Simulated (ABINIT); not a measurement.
# MgS seen along its three axes

MgS in the hexagonal space group P6₃mc, with a = 3.987 Å and c = 6.362 Å. Cell and atoms were relaxed with LDA in ABINIT.

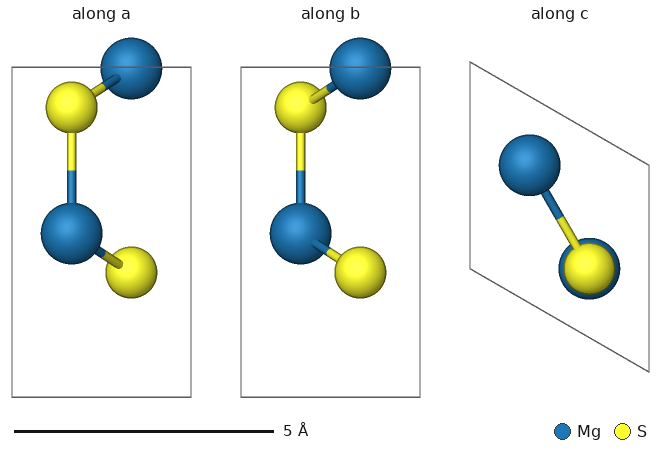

Down c the outline of the cell is a rhombus with angles of 60° and 120°, 3.99 Å on a side. The other two views show the cell's height c = 6.36 Å.

Atoms that lie behind one another merge in such a view: the 4 balls drawn show at 4 places down a, 4 places down b and 2 places down c.

This is not the usual form of MgS, which has the space group Fm3̄m.

The run (ABINIT, relax cell and atoms, LDA, MgS, 4 atoms, k-mesh 6×6×4, cutoff 42 Ha) took 6.5 min on 4 MPI ranks of Intel Xeon 6975P-C (Granite Rapids), shared host.
